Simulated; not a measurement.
# Ti: phonon widths from electron–phonon coupling

Ti, cubic, space group Fm3̄m (No. 225), with a = 4.056 Å. Computed with PBEsol: phonons by linear response on 6 × 6 × 6 wavevectors and couplings interpolated to a 24 × 24 × 24 mesh, at the computed lattice constants. The area of each dot shows the half width of that phonon.

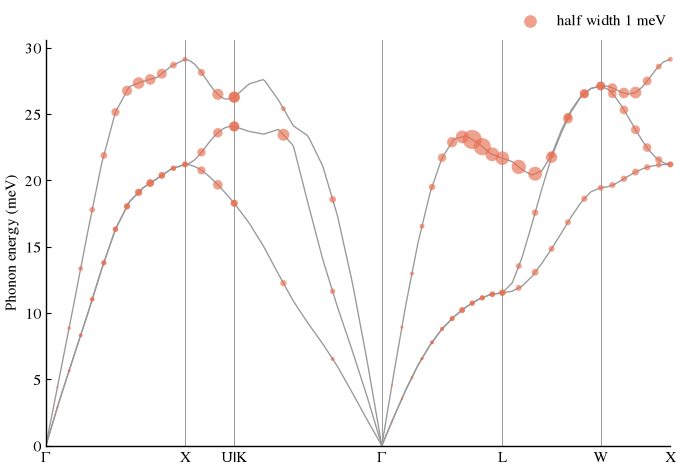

Phonons decay into electron–hole pairs, which gives them a width. The largest half width on these lines is 2.3 meV, for a phonon of 23.1 meV between L and Γ, about 25 % of the way from L. Dots stand at the 42 wavevectors for which widths are at hand; bare stretches of the lines say nothing on damping. Summed over the whole zone the coupling constant is λ = 1.21. Halving the mesh of the coupling within this run changes λ by 2 %, so it is settled no better than that.

This is not the usual form of Ti, which has the space group P6₃/mmc.

Run time: 9.6 min on 4 threads of Arm Neoverse V2, shared host (DFPT phonons and electron-phonon coupling, PBEsol, Ti, 1 atom, k-mesh 18×18×18, cutoff 420 eV, q-mesh 6×6×6, dense mesh 24×24×24).
